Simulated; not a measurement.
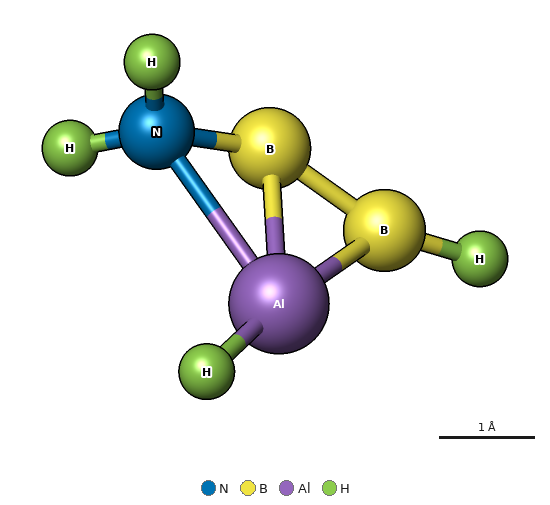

**Figure 1.** The structure as given in the input (ball-and-stick view, seen at a tilt). Sticks mark near contacts. Bond lengths as drawn: Al–B 2.03 to 2.07 Å, Al–H 1.58 Å, Al–N 2.27 Å, B–B 1.50 Å, B–H 1.18 Å, B–N 1.44 Å and H–N 1.01 Å.

Single-point calculation of AlB2NH4

System: AlB2NH4.
Method: RKS PBE0-D4/def2-TZVPP.

The geometry is a minimum found at another level. The geometry comes from this level: PBE0-D4/def2-TZVP.

Input
```yaml
crystal:
  periodic: [false, false, false]
  atoms:
    - {symbol: N, position_ang: [-0.818119, 0.920915, -0.293004]}
    - {symbol: B, position_ang: [0.598241, 0.691827, -0.186419]}
    - {symbol: B, position_ang: [1.667360, -0.314219, 0.138534]}
    - {symbol: Al, position_ang: [-0.161859, -1.163152, 0.336838]}
    - {symbol: H, position_ang: [-1.254650, 1.014425, -1.200318]}
    - {symbol: H, position_ang: [-1.299028, 1.482917, 0.396488]}
    - {symbol: H, position_ang: [2.783692, -0.676583, 0.275903]}
    - {symbol: H, position_ang: [-1.515647, -1.956131, 0.531977]}
basis:
  gaussian: {orbitals: def2-TZVPP}
hamiltonian: {xc: pbe0, dispersion: d4}
output: {orbitals: {seedname: orbitals}}
```

Hardware: 2 threads of Arm Neoverse V2, 23 GiB of memory available, shared host.

Launch command:
```bash
dft run in.yaml --threads 2 --pin off --events-out ev --progress --plain --max-ram 4352MiB
```

Output
```
Functional definition: PBE0
  name "PBE0"
  cite "Adamo & Barone, J. Chem. Phys. 110, 6158 (1999) doi:10.1063/1.478522"
  cite "Perdew, Burke & Ernzerhof, Phys. Rev. Lett. 77, 3865 (1996) doi:10.1103/PhysRevLett.77.3865"
  parent pbe
  parameter a = 0.25
  parameter kappa = 0.804
  parameter beta = 0.06672455060314922
  exchange = (1 - a)*pbe_x(kappa = kappa, mu = beta*pi^2/3) + a*exact_x
  correlation = pbe_c(beta = beta)
1029 factors; their error is unknown
mean field evaluation 1: about -9487.7899 eV, gradient 6.1e1 eV
mean field evaluation 2: about -9464.5456 eV, gradient 9.9e1 eV
mean field evaluation 4: about -9497.3699 eV, gradient 1.0e1 eV
mean field evaluation 8: about -9497.7001 eV, gradient 2.2e-1 eV
mean field evaluation 16: about -9497.7138 eV, gradient 3.3e-5 eV
mean field -9497.71383401 eV, -349.0345456180 hartree, gradient 3.3e-5 eV, S^2 0.000000; 0 other end points of the search recorded, 0 dependent functions left out
reference -9497.71386803 eV, -349.0345468685 hartree; 17, 17 occupied and 174, 174 virtual orbitals, 1029 factors
Total energy: -9497.83638333 eV, -349.0390492225 hartree
```

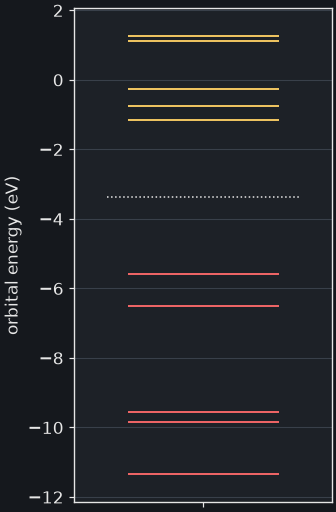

**Figure 2.** Orbital energies near the frontier; the dotted line parts filled from empty levels, and levels within 0.02 eV of each other stand side by side. Highest filled −5.60 eV, lowest empty −1.15 eV, 4.45 eV apart.

Key numbers

| quantity | value |
| --- | --- |
| outcome | converged |
| total energy | −9497.8364 eV |
| mean-field energy | −9497.7139 eV |
| dispersion energy | −0.1225 eV |
| SCF solution under orbital rotations | stable |
| HOMO | −5.60 eV |
| LUMO | −1.15 eV |
| wall time | 3.4 s (CPU time 6 s) |
| peak memory | 0.38 GiB |
